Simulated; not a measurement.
CH6AlSi (charge −1): single-point calculation

CH6AlSi, charge −1, computed with RKS PBE-D4/def2-TZVPPD.

The geometry comes from this level: PBE0-D4/def2-TZVPD.

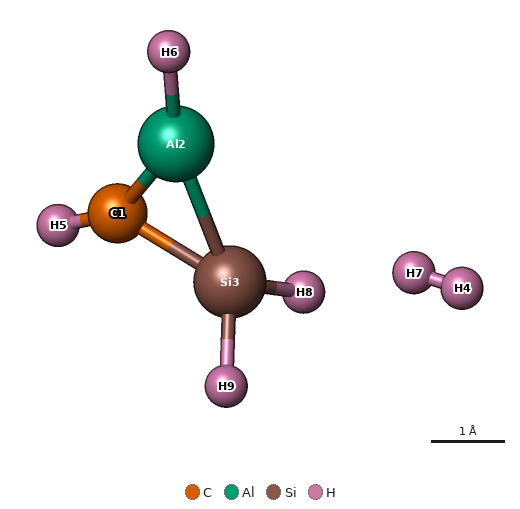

The input geometry (ball-and-stick view, seen at a tilt; atoms are numbered from 1 in the order of the input). Sticks mark near contacts.

### Input file
```yaml
crystal:
  periodic: [false, false, false]
  atoms:
    - {symbol: C, position_ang: [-1.048375, 0.837101, -0.399277]}
    - {symbol: Al, position_ang: [0.650224, 1.359342, 0.045675]}
    - {symbol: Si, position_ang: [-0.308580, -0.740878, 0.209901]}
    - {symbol: H, position_ang: [2.924263, -2.259412, 1.655848]}
    - {symbol: H, position_ang: [-2.044958, 1.053785, -0.780119]}
    - {symbol: H, position_ang: [1.698919, 2.582858, 0.114075]}
    - {symbol: H, position_ang: [2.433645, -1.762318, 1.374224]}
    - {symbol: H, position_ang: [-0.166202, -1.937574, -0.723004]}
    - {symbol: H, position_ang: [-0.882744, -1.440648, 1.436012]}
basis:
  gaussian: {orbitals: "def2-TZVPPD.json"}
total_charge: -1
hamiltonian: {xc: pbe, dispersion: d4}
```

Run on 2 threads of Arm Neoverse V1, 95 GiB of memory available, shared host.

Launched with:
```bash
dft run in.yaml --threads 2 --pin off --events-out ev --progress --plain --max-ram 4352MiB
```

### Output
```
Functional definition: PBE
  name "PBE"
  cite "Perdew, Burke & Ernzerhof, Phys. Rev. Lett. 77, 3865 (1996) doi:10.1103/PhysRevLett.77.3865"
  parent pbe
  parameter kappa = 0.804
  parameter beta = 0.06672455060314922
  exchange = pbe_x(kappa = kappa, mu = beta*pi^2/3)
  correlation = pbe_c(beta = beta)
1134 factors; their error is unknown
mean field evaluation 1: about -15589.0546 eV, gradient 6.0e1 eV
mean field evaluation 2: about -15507.3848 eV, gradient 1.3e2 eV
mean field evaluation 4: about -15597.9295 eV, gradient 1.6e1 eV
mean field evaluation 8: about -15598.8868 eV, gradient 1.7e-1 eV
mean field evaluation 16: about -15598.8612 eV, gradient 1.8e-4 eV
mean field -15598.86122510 eV, -573.2475767345 hartree, gradient 6.9e-5 eV, S^2 0.000000; 0 other end points of the search recorded, 0 dependent functions left out
reference -15598.86128477 eV, -573.2475789274 hartree; 20, 20 occupied and 215, 215 virtual orbitals, 1134 factors
Total energy: -15599.05432670 eV, -573.2546730874 hartree
```

### Summary

| quantity | value |
| --- | --- |
| outcome | converged |
| total energy | −15599.0543 eV |
| mean-field energy | −15598.8613 eV |
| dispersion energy | −0.1930 eV |
| SCF solution under orbital rotations | stable |
| wall time | 3.9 s (CPU time 7.2 s) |
| peak memory | 0.27 GiB |
